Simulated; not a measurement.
# MgMeH (CH₄Mg): a spread of methods and bases

Aim: run MgMeH (CH₄Mg) under a spread of inputs, and see what each costs and gives.

The runs use an electronic-structure code, Gaussian basis; the settings change from run to run.

## (1) The relaxed structure

An earlier PBE-D4 in a triple-zeta def2 set relaxation fixed the geometry.

6 atoms, charge 0, spin multiplicity 1.

Atoms are counted from 1 here; the program's logs count them from 0.

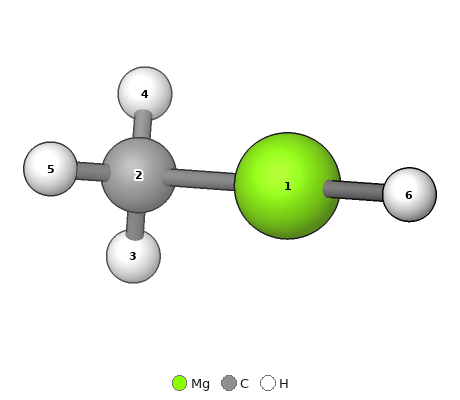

The structure; magnesium green, carbon grey, hydrogen white; atoms are numbered from 1 in the order of the file.

## (2) wB97/STO-3G

Set apart from the defaults: charge +1, multiplicity 2, restricted open-shell orbitals, atoms shaken by 0.08 Å, relativity set to none.

in.yaml

```yaml
crystal:
  periodic: [false, false, false]
  atoms:
    - {symbol: Mg, position_ang: [-0.038836, -0.000538, -1.151539]}
    - {symbol: C, position_ang: [-0.120666, -0.051389, 0.674979]}
    - {symbol: H, position_ang: [-0.334893, 0.937105, 1.193408]}
    - {symbol: H, position_ang: [1.028446, -0.161638, 1.125449]}
    - {symbol: H, position_ang: [-0.807643, -0.800479, 1.293075]}
    - {symbol: H, position_ang: [0.012595, 0.031450, -3.019901]}
basis:
  gaussian: {orbitals: STO-3G}
total_charge: 1
magnetization: {spin_polarized: false, initial_magnetization: 1}
hamiltonian: {xc: {name: wB97}, pseudopotentials: {relativity: none}}
scf: {omitted_lower_state_checks: [starts]}
```

Started as:

```bash
dft run in.yaml --threads 2 --pin off --events-out ev --progress --plain --max-ram 4352MiB
```

The program printed:

```text
Functional definition: wB97
  name "wB97"
  cite "Chai & Head-Gordon, J. Chem. Phys. 128, 084106 (2008) doi:10.1063/1.2834918"
  cite "Becke, J. Chem. Phys. 107, 8554 (1997) doi:10.1063/1.475007"
  parameter omega = 0.4/bohr
  parameter cx1 = 1.13116
  parameter cx2 = -2.74915
  parameter cx3 = 12.0900
  parameter cx4 = -5.71642
  parameter css1 = -2.55352
  parameter css2 = 11.8926
  parameter css3 = -26.9452
  parameter css4 = 17.0927
  parameter cos1 = 3.99051
  parameter cos2 = -17.0066
  parameter cos3 = 1.07292
  parameter cos4 = 8.88211
  # The coefficients of nought are those of the uniform gas.
  exchange = spin_sum(e_x_unif_sr(omega)*poly(b97_u_x, 1, cx1, cx2, cx3, cx4)) + exact_x_lr(omega)
  correlation = spin_sum(e_c_pw_same_spin*poly(b97_u_same, 1, css1, css2, css3, css4))
      + integral(e_c_pw_opposite_spin*poly(b97_u_opposite, 1, cos1, cos2, cos3, cos4))
these checks for a lower state are left out or cut short: starts
201 factors; integrals over basis functions are off by at most 3.2e-4 eV
106 factors; integrals over basis functions are off by at most 7.8e-6 eV
mean field evaluation 1: about -6453.7143 eV, gradient 2.5e1 eV
mean field evaluation 2: about -6453.6590 eV, gradient 2.5e1 eV
mean field evaluation 4: about -6455.4578 eV, gradient 9.3e0 eV
mean field evaluation 8: about -6456.0221 eV, gradient 3.7e-1 eV
mean field evaluation 16: about -6456.0255 eV, gradient 1.6e-4 eV
mean field -6456.02552062 eV, -237.2545618315 hartree, gradient 5.4e-5 eV, S^2 0.750000; 0 other end points of the search recorded, 0 dependent functions left out
reference -6456.02551663 eV, -237.2545616851 hartree; 11, 10 occupied and 7, 8 virtual orbitals, 201 factors
Total energy: -6456.02551663 eV, -237.2545616851 hartree
Checks for a lower state left out: starts
```

Wall time 1.7 s (2 threads of Arm Neoverse V1, shared host).

## (3) SPW92/cc-pVDZ

Set apart from the defaults: unrestricted orbitals, coordinates scaled by 0.96.

in.yaml

```yaml
crystal:
  periodic: [false, false, false]
  atoms:
    - {symbol: Mg, position_ang: [-0.007325, -0.010305, -1.262092]}
    - {symbol: C, position_ang: [0.005154, 0.007443, 0.749235]}
    - {symbol: H, position_ang: [-0.278068, 0.950346, 1.136180]}
    - {symbol: H, position_ang: [0.963975, -0.212541, 1.138200]}
    - {symbol: H, position_ang: [-0.664070, -0.706668, 1.150795]}
    - {symbol: H, position_ang: [-0.019665, -0.028265, -2.912328]}
basis:
  gaussian: {orbitals: cc-pVDZ}
magnetization: {spin_polarized: true, initial_magnetization: 0}
hamiltonian: {xc: {name: SPW92}}
scf: {omitted_lower_state_checks: [starts]}
```

Same command.

The program printed:

```text
Functional definition: SPW92
  name "SPW92"
  cite "Dirac, Proc. Camb. Phil. Soc. 26, 376 (1930) doi:10.1017/S0305004100016108"
  cite "Slater, Phys. Rev. 81, 385 (1951) doi:10.1103/PhysRev.81.385"
  cite "Perdew & Wang, Phys. Rev. B 45, 13244 (1992) doi:10.1103/PhysRevB.45.13244"
  exchange = slater_x
  correlation = pw_c
these checks for a lower state are left out or cut short: starts
670 factors; their error is unknown
mean field evaluation 1: about -6497.9855 eV, gradient 4.5e1 eV
mean field evaluation 2: about -6472.9366 eV, gradient 6.8e1 eV
mean field evaluation 4: about -6508.3246 eV, gradient 4.3e0 eV
mean field evaluation 8: about -6508.5390 eV, gradient 1.5e-2 eV
mean field -6508.51493062 eV, -239.1835120705 hartree, gradient 3.9e-5 eV, S^2 0.000000; 0 other end points of the search recorded, 0 dependent functions left out
reference -6508.51497618 eV, -239.1835137446 hartree; 11, 11 occupied and 41, 41 virtual orbitals, 670 factors
Total energy: -6508.51497618 eV, -239.1835137446 hartree
Checks for a lower state left out: starts
```

It took 0.66 s on 2 threads of Arm Neoverse V1, shared host.

⟨S²⟩ 0.000.

## (4) wB97M-V/def2-mTZVP

Set apart from the defaults: charge +1, multiplicity 2, restricted open-shell orbitals.

in.yaml

```yaml
crystal:
  periodic: [false, false, false]
  atoms:
    - {symbol: Mg, position_ang: [-0.007630, -0.010734, -1.314679]}
    - {symbol: C, position_ang: [0.005369, 0.007753, 0.780453]}
    - {symbol: H, position_ang: [-0.289654, 0.989944, 1.183521]}
    - {symbol: H, position_ang: [1.004140, -0.221397, 1.185625]}
    - {symbol: H, position_ang: [-0.691740, -0.736113, 1.198745]}
    - {symbol: H, position_ang: [-0.020484, -0.029443, -3.033675]}
basis:
  gaussian: {orbitals: def2-mTZVP}
total_charge: 1
magnetization: {spin_polarized: false, initial_magnetization: 1}
hamiltonian: {xc: {name: wB97M-V}}
output: {forces: true}
```

Same command.

The program printed (excerpt; [...] marks lines left out):

```text
Functional definition: wB97M-V
  name "wB97M-V"
  cite "Mardirossian & Head-Gordon, J. Chem. Phys. 144, 214110 (2016) doi:10.1063/1.4952647"
  cite "Becke, J. Chem. Phys. 107, 8554 (1997) doi:10.1063/1.475007"
  cite "Vydrov & Van Voorhis, J. Chem. Phys. 133, 244103 (2010) doi:10.1063/1.3521275"
  # Of w^i u^j: cxij and so on, Table III.
[...]
  gx(w, u) = 1 - cx + cx01*u + cx10*w
  gss(w, u) = css00 + css04*u^4 + css10*w + css20*w^2 + css43*w^4*u^3
  gos(w, u) = cos00 + cos10*w + (cos20 + cos21*u)*w^2 + (cos60 + cos61*u)*w^6
[...]
      + integral(e_c_pw_mod_opposite_spin*gos(b97_w_opposite, b97_u_opposite)) + vv10(b, c)
467 factors; integrals over basis functions are off by at most 1.1e-3 eV
160 factors; integrals over basis functions are off by at most 1.0e-5 eV
[...]
mean field -6535.43632216 eV, -240.1728549616 hartree, gradient 7.4e-5 eV, S^2 0.750000; 3 other end points of the search recorded, 0 dependent functions left out
[...]
reference -6535.43636704 eV, -240.1728566109 hartree; 11, 10 occupied and 34, 35 virtual orbitals, 467 factors
Total energy: -6535.43636704 eV, -240.1728566109 hartree
Atom 0 at    -0.007630    -0.010734    -1.314679 Å, force    -0.007541    -0.010729    -1.183340 eV/Å
Atom 1 at     0.005369     0.007753     0.780453 Å, force     0.021159     0.029224     3.799123 eV/Å
Atom 2 at    -0.289654     0.989944     1.183521 Å, force    -0.029843     0.075142    -0.946493 eV/Å
Atom 3 at     1.004140    -0.221397     1.185625 Å, force     0.078672    -0.026227    -0.946080 eV/Å
Atom 4 at    -0.691740    -0.736113     1.198745 Å, force    -0.064188    -0.069965    -0.944137 eV/Å
Atom 5 at    -0.020484    -0.029443    -3.033675 Å, force     0.001741     0.002555     0.220927 eV/Å
Dipole moment:     0.001405     0.002113     0.123305 e Å
```

Run time: 8.6 s. Hardware: 2 threads of Arm Neoverse V1, shared host.

Largest force 3.799 eV/Å.

## (5) wB97M-V/cc-pVDZ

in.yaml: that of step 4 with these lines changed.

```diff
@@ -10,6 +10,3 @@
 basis:
-  gaussian: {orbitals: def2-mTZVP}
-total_charge: 1
-magnetization: {spin_polarized: false, initial_magnetization: 1}
+  gaussian: {orbitals: cc-pVDZ}
 hamiltonian: {xc: {name: wB97M-V}}
-output: {forces: true}
```

The command is unchanged.

The program printed (excerpt; [...] marks lines left out):

```text
Functional definition: wB97M-V
  name "wB97M-V"
  cite "Mardirossian & Head-Gordon, J. Chem. Phys. 144, 214110 (2016) doi:10.1063/1.4952647"
  cite "Becke, J. Chem. Phys. 107, 8554 (1997) doi:10.1063/1.475007"
  cite "Vydrov & Van Voorhis, J. Chem. Phys. 133, 244103 (2010) doi:10.1063/1.3521275"
  # Of w^i u^j: cxij and so on, Table III.
[...]
  gx(w, u) = 1 - cx + cx01*u + cx10*w
  gss(w, u) = css00 + css04*u^4 + css10*w + css20*w^2 + css43*w^4*u^3
  gos(w, u) = cos00 + cos10*w + (cos20 + cos21*u)*w^2 + (cos60 + cos61*u)*w^6
[...]
      + integral(e_c_pw_mod_opposite_spin*gos(b97_w_opposite, b97_u_opposite)) + vv10(b, c)
468 factors; integrals over basis functions are off by at most 9.1e-4 eV
184 factors; integrals over basis functions are off by at most 3.9e-5 eV
[...]
mean field -6544.51196044 eV, -240.5063785166 hartree, gradient 1.2e-5 eV, S^2 0.000000; 0 other end points of the search recorded, 0 dependent functions left out
reference -6544.51201946 eV, -240.5063806858 hartree; 11, 11 occupied and 41, 41 virtual orbitals, 468 factors
Total energy: -6544.51201946 eV, -240.5063806858 hartree
```

Run time: 2.9 s. Hardware: 2 threads of Arm Neoverse V1, shared host.

## (6) All runs side by side

| level | charge | multiplicity | geometry | functions | energy (eV) | time |
| --- | --- | --- | --- | --- | --- | --- |
| wB97/STO-3G | 1 | 2 | shaken | 18 | -6456.026 | 1.7 s |
| SPW92/cc-pVDZ | 0 | 1 | scaled | 52 | -6508.515 | 0.66 s |
| wB97M-V/def2-mTZVP | 1 | 2 | relaxed | 45 | -6535.436 | 8.6 s |
| wB97M-V/cc-pVDZ | 0 | 1 | relaxed | 52 | -6544.512 | 2.9 s |

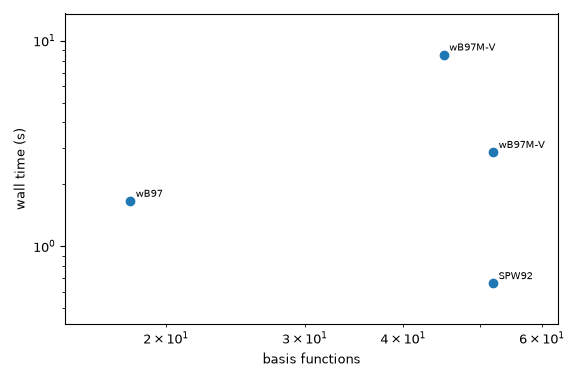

Wall time against the number of basis functions (shared host).

## (7) What came out

| quantity | value |
| --- | --- |
| runs | 4 |
| quickest | SPW92/cc-pVDZ, 0.66 s |
| slowest | wB97M-V/def2-mTZVP, 8.6 s |

**Reading.** The runs differ in state or geometry as well as level, so their energies can't be set against each other. Run time spans a factor of 13, from SPW92/cc-pVDZ to wB97M-V/def2-mTZVP. The jobs differ in tasks and options as well as level.
